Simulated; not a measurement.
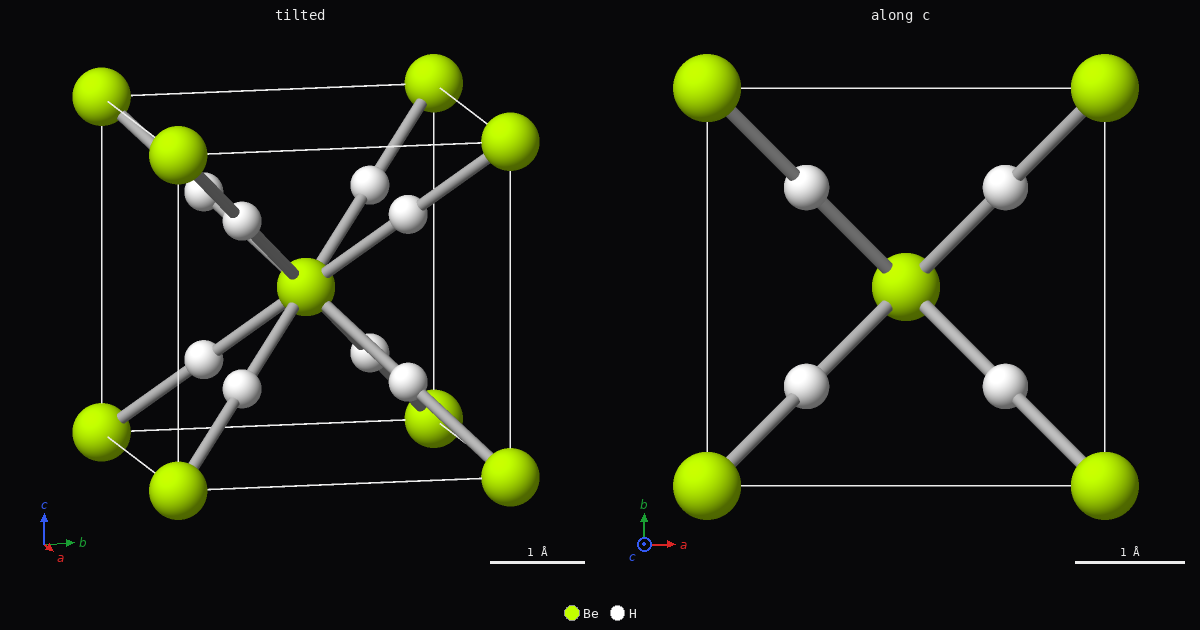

Ball-and-stick model, viewed slightly off an axis and along the c axis. Lines trace the edges of the conventional unit cell. Cell: a = 3.66 Å, b = 3.66 Å, c = 3.66 Å, α = 90.00°, β = 90.00°, γ = 90.00°.

Starting structure: a structure type filled with these elements by a generator (whether the compound takes this form wasn't checked). Earlier steps of the study may have refined or changed the cell and positions. The program was used for an electronic-structure calculation on it.

### Give a description of the structure.

The material is BeH4. It is body-centred cubic, space group Im-3m (No. 229). The cell holds 10 atoms (2 Be, 8 H), Z = 2. Each Be atom has eight H in a cubic arrangement at about 1.6 Å around it. Each H has two Be in a linear arrangement at about 1.6 Å. The bonds build a three-dimensional framework.

Setup: DFT PBE, scalar-relativistic, plane waves, PAW; a kinetic-energy cutoff of 420 eV, k-points about 0.17 Å⁻¹ apart, Gaussian smearing of 0.1 eV, no spin polarisation.

### What is the electronic character?

A metal: bands cross the Fermi level.

### How charged are the atoms, by the Bader scheme?

Be +1.55 e; H -0.39 e.

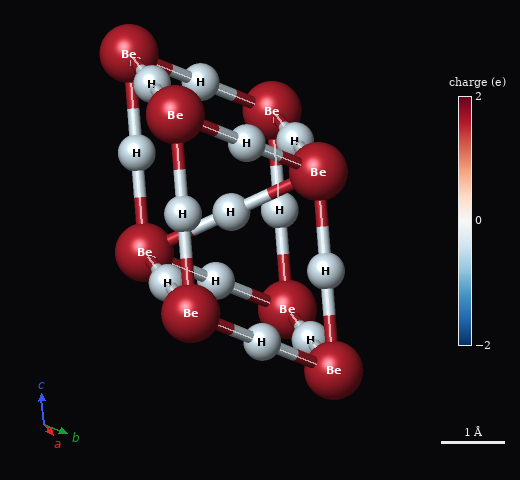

The atoms coloured by those charges. The run's cell of 5 atoms is drawn, so axes and origin can differ from the first picture.

### Has the structure come to rest?

Yes. All forces vanish to within 0.01 eV/Å. The pressure is 0.0 GPa, close to zero.

Run time: the PBE single point behind this (5 atoms in its input) took 21 s of wall time on one thread of Arm Neoverse V1, with a peak memory of 0.29 GiB. Command: `dft run input.yaml --threads 1 --pin off --max-ram 2048MiB --backend cpu --events-out ev --progress --plain --runs-dir out`. The host was shared, and the program was a development build.
